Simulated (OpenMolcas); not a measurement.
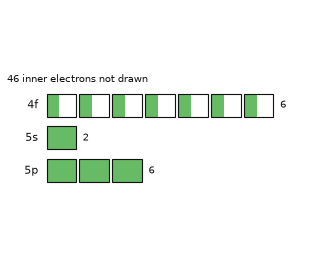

The outer shells of the leading configuration of the lowest level: a box for each of the 2l + 1 orbitals, shaded by the share of the shell that is filled, with the electron count at the right.

## Run report: Sm²⁺, multiconfigurational calculation (part 1 of 2)

- system: Sm²⁺, among 6 point charges of −1 e at 3.14 Å, trigonal prism (D3h), axial distortion 0.98, whose field is part of the energies.
- method: state-averaged CASSCF, active space 6 electrons in the shell 4f, basis ANO-RCC-VTZP, DKH2 scalar Hamiltonian, spin-orbit coupling by RASSI with atomic mean-field integrals (OpenMolcas)

### Input
```
&GATEWAY
Coord
1

Sm 0.0 0.0 0.0
Basis=ANO-RCC-VTZP
Group=NoSym
NoMove
AngMom=0.0 0.0 0.0
AMFI
XField
6 Angstrom 0
2.337797 0.000000 2.096260 -1.000000
-1.168898 2.024592 2.096260 -1.000000
-1.168898 -2.024592 2.096260 -1.000000
2.337797 0.000000 -2.096260 -1.000000
-1.168898 2.024592 -2.096260 -1.000000
-1.168898 -2.024592 -2.096260 -1.000000
&SEWARD
&RASSCF
FileOrb=start.orb
Symmetry=1
Spin=7
nActEl=6 0 0
Inactive=27
Ras2=7
CIRoot=7 7 1
SDav=7
CIMx=300
Iter=120 100
PrWF=0.3
OrbListing=Nothing
MaxOrb=0
>>> COPY $Project.JobIph JOB001
&RASSCF
FileOrb=start.orb
Symmetry=1
Spin=5
nActEl=6 0 0
Inactive=27
Ras2=7
CIRoot=140 140 1
SDav=140
CIMx=300
Iter=120 100
PrWF=0.3
OrbListing=Nothing
MaxOrb=0
CIOnly
>>> COPY $Project.JobIph JOB002
&RASSCF
FileOrb=start.orb
Symmetry=1
Spin=3
nActEl=6 0 0
Inactive=27
Ras2=7
CIRoot=162 162 1
SDav=588
CIMx=300
Iter=120 100
PrWF=0.3
OrbListing=Nothing
MaxOrb=0
CIOnly
>>> COPY $Project.JobIph JOB003
&RASSCF
FileOrb=start.orb
Symmetry=1
Spin=1
nActEl=6 0 0
Inactive=27
Ras2=7
CIRoot=162 162 1
SDav=490
CIMx=300
Iter=120 100
PrWF=0.3
OrbListing=Nothing
MaxOrb=0
CIOnly
>>> COPY $Project.JobIph JOB004
&RASSI
NrOfJobIphs=3 7 86 77
1 2 3 4 5 6 7
1 2 3 4 5 6 7 8 9 10 11 12 13 14 15 16 17 18 19 20 21 22 23 24 25 26 27
28 29 30 31 32 33 34 35 36 37 38 39 40 41 42 43 44 45 46 47 48 49 50 51
52 53 54 55 56 57 58 59 60 61 62 63 64 65 66 67 68 69 70 71 72 73 74 75
76 77 78 79 80 81 82 83 84 85 86
1 2 3 4 5 6 7 8 9 10 11 12 13 14 15 16 17 18 19 20 21 22 23 24 25 26 27
28 29 30 31 32 33 34 35 36 37 38 39 40 41 42 43 44 45 46 47 48 49 50 51
52 53 54 55 56 57 58 59 60 61 62 63 64 65 66 67 68 69 70 71 72 73 74 75
76 77
IphNames
JOB001
JOB002
JOB003
EJob
SpinOrbit
DIPRint=1.0
SOCoupling=1000.0
Subsets=2
Property=9
'ANGMOM' 1 'ANGMOM' 2 'ANGMOM' 3 'MLTPL  1' 1 'MLTPL  1' 2 'MLTPL  1' 3
'AMFI' 1 'AMFI' 2 'AMFI' 3
SOProperty=3
'ANGMOM' 1 'ANGMOM' 2 'ANGMOM' 3
```

The file start.orb holds starting orbitals from an earlier step. A driver script formed the levels outside the program, from RASSI's spin-orbit matrix and the active-space energies, averaged over the components of each term or state.

Launched with:
```bash
OMP_NUM_THREADS=1 MOLCAS_MEM=2252 MOLCAS_PROJECT=a pymolcas a.inp > a.log  # once for each step of the input, in one work folder
```

### The program's output (extracts)
```
--- SEWARD ---
Basis set label: SM.ANO-RCC...8S7P5D3F2G1H.

      Electronic valence basis set:
      ------------------
      Associated Effective Charge  62.000000 au
      Associated Actual Charge     62.000000 au
      Nuclear Model: Point charge

      Shell  nPrim  nBasis  Cartesian Spherical Contaminant
         s      25       8        X
         p      22       7        X
         d      15       5                 X
         f      11       3                 X
         g       4       2                 X
         h       2       1                 X
                  Relativistic Douglas-Kroll-Hess integrals:
                    - DKH order of Hamiltonian: 2
                    - DKH order of Properties : 0
                  Atomic mean-field integrals
--- RASSCF ---
Wave function specifications:
      -----------------------------

      Number of closed shell electrons          54
      Number of electrons in active shells       6
      Max number of holes in RAS1 space          0
      Max nr of electrons in RAS3 space          0
      Number of inactive orbitals               27
      Number of active orbitals                  7
      Number of secondary orbitals              70
      Spin quantum number                      3.0
      State symmetry                             1
Orbital specifications:
      -----------------------

      Symmetry species                           1
                                                 a
      Frozen orbitals                            0
      Inactive orbitals                         27
      Active orbitals                            7
      RAS1 orbitals                              0
      RAS2 orbitals                              7
      RAS3 orbitals                              0
      Secondary orbitals                        70
      Deleted orbitals                           0
      Number of basis functions                104
      Number of CSFs                             7
      Number of root(s) required                 7
      Iter CI   SX   CI       RASSCF       Energy    max ROT     max BLB   max BLB  Level Ln srch  Step   QN
          iter iter root      energy       change     param      element    value   shift minimum  type update
 Nr of preliminary CI iterations:   1
      Total energies have been shifted. Add               -10000.00 au
        1   1   13    0  -419.89478128    0.00E+00   2.75E-02   24  37 1 -6.75E-02*  0.66   0.00    SX    NO
        2   1   12    0  -419.90017956   -5.40E-03* -1.34E-02   16  41 1  3.79E-02*  0.55   0.00    SX    NO
        3   1   12    0  -419.90182033   -1.64E-03* -1.09E-02   20  53 1  2.52E-02*  0.62   0.00    SX    NO
        4   1   11    0  -419.90260673   -7.86E-04* -6.80E-03   23  56 1 -1.77E-02*  0.57   0.00    SX    NO
        5   1   11    0  -419.90294021   -3.33E-04* -2.74E-03   21  54 1  1.21E-02*  0.61   0.59    LS   YES
        6   1    9    0  -419.90324723   -3.07E-04* -7.15E-04   27  40 1  1.72E-03*  0.59   1.02    QN   YES
        7   1    9    0  -419.90325330   -6.07E-06* -7.61E-04   27  40 1  8.17E-04*  0.59   2.07    LS   YES
        8   1    8    0  -419.90325551   -2.21E-06*  3.43E-04   24  37 1  2.65E-04*  0.59   1.00    QN   YES
        9   1    8    0  -419.90325599   -4.86E-07*  2.89E-04   27  40 1 -1.96E-04*  0.59   1.84    LS   YES
       10   1    8    0  -419.90325612   -1.29E-07*  1.94E-04   27  40 1 -2.42E-04*  0.59   1.00    QN   YES
       11   1    7    0  -419.90325624   -1.16E-07*  1.19E-04   27  40 1 -8.16E-05   0.59   1.61    LS   YES
       12   1    7    0  -419.90325626   -1.96E-08* -3.47E-05   26  47 1  4.60E-05   0.59   1.00    QN   YES
       13   1    6    0  -419.90325627   -7.27E-09   4.85E-05   25  51 1 -2.66E-05   0.59   2.16    QN   YES
      Convergence after 13 iterations
       14   1    6    0  -419.90325627   -3.88E-09   4.85E-05   24  35 1 -6.64E-06   0.59   2.16    QN   YES
      Natural orbitals and occupation numbers for root  1
      sym 1:   1.000000   1.000000   1.000000  -0.000000   1.000000   1.000000   1.000000
      Natural orbitals and occupation numbers for root  2
      sym 1:   1.000000   1.000000  -0.000000   1.000000   1.000000   1.000000   1.000000
      Natural orbitals and occupation numbers for root  3
      sym 1:   1.000000   1.000000   1.000000   0.000000   1.000000   1.000000   1.000000
::    RASSCF root number  1 Total energy: -10419.90416726
::    RASSCF root number  2 Total energy: -10419.90404751
::    RASSCF root number  3 Total energy: -10419.90404751
::    RASSCF root number  4 Total energy: -10419.90346377
::    RASSCF root number  5 Total energy: -10419.90346377
::    RASSCF root number  6 Total energy: -10419.90180656
::    RASSCF root number  7 Total energy: -10419.90179750
--- RASSCF ---
Wave function specifications:
      -----------------------------

      Number of closed shell electrons          54
      Number of electrons in active shells       6
      Max number of holes in RAS1 space          0
      Max nr of electrons in RAS3 space          0
      Number of inactive orbitals               27
      Number of active orbitals                  7
      Number of secondary orbitals              70
      Spin quantum number                      2.0
      State symmetry                             1
Orbital specifications:
      -----------------------

      Symmetry species                           1
                                                 a
      Frozen orbitals                            0
      Inactive orbitals                         27
      Active orbitals                            7
      RAS1 orbitals                              0
      RAS2 orbitals                              7
      RAS3 orbitals                              0
      Secondary orbitals                        70
      Deleted orbitals                           0
      Number of basis functions                104
      Number of CSFs                           140
      Number of root(s) required               140
      Iter CI   SX   CI       RASSCF       Energy    max ROT     max BLB   max BLB  Level Ln srch  Step   QN
          iter iter root      energy       change     param      element    value   shift minimum  type update
 Nr of preliminary CI iterations:   1
        1   1    0    0-10419.70337376    0.00E+00   0.00E+00   28  62 1 -1.82E-02*  0.00   0.00    SX    NO
      Natural orbitals and occupation numbers for root  1
      sym 1:   0.953330   0.820389   0.953613   0.811368   0.820389   0.820456   0.820456
      Natural orbitals and occupation numbers for root  2
      sym 1:   0.909441   0.766958   0.925212   0.786300   0.820751   0.907440   0.883897
      Natural orbitals and occupation numbers for root  3
      sym 1:   0.924957   0.820521   0.883930   0.786294   0.767074   0.907414   0.909810
::    RASSCF root number  1 Total energy: -10419.80505411
::    RASSCF root number  2 Total energy: -10419.80484153
::    RASSCF root number  3 Total energy: -10419.80484153
::    RASSCF root number  4 Total energy: -10419.80455488
::    RASSCF root number  5 Total energy: -10419.80455488
::    RASSCF root number  6 Total energy: -10419.79079873
::    RASSCF root number  7 Total energy: -10419.79079873
::    RASSCF root number  8 Total energy: -10419.79039706
::    RASSCF root number  9 Total energy: -10419.79039706
::    RASSCF root number 10 Total energy: -10419.79034471
::    RASSCF root number 11 Total energy: -10419.79032586
::    RASSCF root number 12 Total energy: -10419.79032586
::    RASSCF root number 13 Total energy: -10419.79027448
::    RASSCF root number 14 Total energy: -10419.79027448
::    RASSCF root number 15 Total energy: -10419.79020585
::    RASSCF root number 16 Total energy: -10419.79020581
::    RASSCF root number 17 Total energy: -10419.79019283
::    RASSCF root number 18 Total energy: -10419.79019282
::    RASSCF root number 19 Total energy: -10419.79014494
::    RASSCF root number 20 Total energy: -10419.79014494
::    RASSCF root number 21 Total energy: -10419.79012614
::    RASSCF root number 22 Total energy: -10419.79012614
::    RASSCF root number 23 Total energy: -10419.78556610
::    RASSCF root number 24 Total energy: -10419.78554649
::    RASSCF root number 25 Total energy: -10419.78554649
::    RASSCF root number 26 Total energy: -10419.78545173
::    RASSCF root number 27 Total energy: -10419.78545173
::    RASSCF root number 28 Total energy: -10419.78517443
::    RASSCF root number 29 Total energy: -10419.78516861
::    RASSCF root number 30 Total energy: -10419.78449144
--- RASSCF ---
Wave function specifications:
      -----------------------------

      Number of closed shell electrons          54
      Number of electrons in active shells       6
      Max number of holes in RAS1 space          0
      Max nr of electrons in RAS3 space          0
      Number of inactive orbitals               27
      Number of active orbitals                  7
      Number of secondary orbitals              70
      Spin quantum number                      1.0
      State symmetry                             1
Orbital specifications:
      -----------------------

      Symmetry species                           1
                                                 a
      Frozen orbitals                            0
      Inactive orbitals                         27
      Active orbitals                            7
      RAS1 orbitals                              0
      RAS2 orbitals                              7
      RAS3 orbitals                              0
      Secondary orbitals                        70
      Deleted orbitals                           0
      Number of basis functions                104
      Number of CSFs                           588
      Number of root(s) required               162
      Iter CI   SX   CI       RASSCF       Energy    max ROT     max BLB   max BLB  Level Ln srch  Step   QN
          iter iter root      energy       change     param      element    value   shift minimum  type update
 Nr of preliminary CI iterations:   1
        1   1    0    0-10419.69711059    0.00E+00   0.00E+00   28  62 1 -2.01E-02*  0.00   0.00    SX    NO
      Natural orbitals and occupation numbers for root  1
      sym 1:   0.863744   0.859380   0.865519   0.857175   0.848548   0.851300   0.854333
      Natural orbitals and occupation numbers for root  2
      sym 1:   0.863344   0.848513   0.865783   0.859388   0.857346   0.851314   0.854312
      Natural orbitals and occupation numbers for root  3
      sym 1:   0.873190   0.848631   0.875414   0.842475   0.848631   0.855829   0.855829
::    RASSCF root number  1 Total energy: -10419.72147743
::    RASSCF root number  2 Total energy: -10419.72147743
::    RASSCF root number  3 Total energy: -10419.72146061
::    RASSCF root number  4 Total energy: -10419.71708891
::    RASSCF root number  5 Total energy: -10419.71708891
::    RASSCF root number  6 Total energy: -10419.71691070
::    RASSCF root number  7 Total energy: -10419.71691070
::    RASSCF root number  8 Total energy: -10419.71673064
::    RASSCF root number  9 Total energy: -10419.71673064
::    RASSCF root number 10 Total energy: -10419.71654786
::    RASSCF root number 11 Total energy: -10419.71654786
::    RASSCF root number 12 Total energy: -10419.71636613
::    RASSCF root number 13 Total energy: -10419.71636613
::    RASSCF root number 14 Total energy: -10419.71619108
::    RASSCF root number 15 Total energy: -10419.71619102
::    RASSCF root number 16 Total energy: -10419.71602909
::    RASSCF root number 17 Total energy: -10419.71602909
::    RASSCF root number 18 Total energy: -10419.71588679
::    RASSCF root number 19 Total energy: -10419.71588679
::    RASSCF root number 20 Total energy: -10419.71577361
::    RASSCF root number 21 Total energy: -10419.71576629
::    RASSCF root number 22 Total energy: -10419.71568335
::    RASSCF root number 23 Total energy: -10419.71568335
::    RASSCF root number 24 Total energy: -10419.71563030
::    RASSCF root number 25 Total energy: -10419.71563030
::    RASSCF root number 26 Total energy: -10419.71561243
::    RASSCF root number 27 Total energy: -10419.71265646
::    RASSCF root number 28 Total energy: -10419.71265646
::    RASSCF root number 29 Total energy: -10419.71245212
::    RASSCF root number 30 Total energy: -10419.71245212
--- RASSCF ---
Wave function specifications:
      -----------------------------

      Number of closed shell electrons          54
      Number of electrons in active shells       6
      Max number of holes in RAS1 space          0
      Max nr of electrons in RAS3 space          0
      Number of inactive orbitals               27
      Number of active orbitals                  7
      Number of secondary orbitals              70
      Spin quantum number                      0.0
      State symmetry                             1
Orbital specifications:
      -----------------------

      Symmetry species                           1
                                                 a
      Frozen orbitals                            0
      Inactive orbitals                         27
      Active orbitals                            7
      RAS1 orbitals                              0
      RAS2 orbitals                              7
      RAS3 orbitals                              0
      Secondary orbitals                        70
      Deleted orbitals                           0
      Number of basis functions                104
      Number of CSFs                           490
      Number of root(s) required               162
      Iter CI   SX   CI       RASSCF       Energy    max ROT     max BLB   max BLB  Level Ln srch  Step   QN
          iter iter root      energy       change     param      element    value   shift minimum  type update
 Nr of preliminary CI iterations:   1
        1   1    0    0-10419.65003186    0.00E+00   0.00E+00   28  62 1 -2.43E-02*  0.00   0.00    SX    NO
      Natural orbitals and occupation numbers for root  1
      sym 1:   0.862493   0.854095   0.864197   0.854095   0.854521   0.855300   0.855300
      Natural orbitals and occupation numbers for root  2
      sym 1:   0.999433   1.000567   1.000000   0.000000   1.000000   1.000000   1.000000
      Natural orbitals and occupation numbers for root  3
      sym 1:   0.999433   1.000567   1.000000   0.000000   1.000000   1.000000   1.000000
::    RASSCF root number  1 Total energy: -10419.68379100
::    RASSCF root number  2 Total energy: -10419.68054002
::    RASSCF root number  3 Total energy: -10419.68054002
::    RASSCF root number  4 Total energy: -10419.68041784
::    RASSCF root number  5 Total energy: -10419.68041784
::    RASSCF root number  6 Total energy: -10419.68026121
::    RASSCF root number  7 Total energy: -10419.68026121
::    RASSCF root number  8 Total energy: -10419.68008224
::    RASSCF root number  9 Total energy: -10419.68008224
::    RASSCF root number 10 Total energy: -10419.67989214
::    RASSCF root number 11 Total energy: -10419.67989214
::    RASSCF root number 12 Total energy: -10419.67970088
::    RASSCF root number 13 Total energy: -10419.67970088
::    RASSCF root number 14 Total energy: -10419.67951724
::    RASSCF root number 15 Total energy: -10419.67951715
::    RASSCF root number 16 Total energy: -10419.67934866
::    RASSCF root number 17 Total energy: -10419.67934866
::    RASSCF root number 18 Total energy: -10419.67920178
::    RASSCF root number 19 Total energy: -10419.67920178
::    RASSCF root number 20 Total energy: -10419.67908676
::    RASSCF root number 21 Total energy: -10419.67907662
::    RASSCF root number 22 Total energy: -10419.67899280
::    RASSCF root number 23 Total energy: -10419.67899280
::    RASSCF root number 24 Total energy: -10419.67893837
::    RASSCF root number 25 Total energy: -10419.67893837
::    RASSCF root number 26 Total energy: -10419.67892001
::    RASSCF root number 27 Total energy: -10419.67485080
::    RASSCF root number 28 Total energy: -10419.67485080
::    RASSCF root number 29 Total energy: -10419.67461819
::    RASSCF root number 30 Total energy: -10419.67461819
```

(Continued in part 2.) Outcome of the run: converged.

The OpenMolcas run behind this needed 1.7 min of wall time on one thread of Arm Neoverse V2. The host was shared with other jobs, which can slow a run.
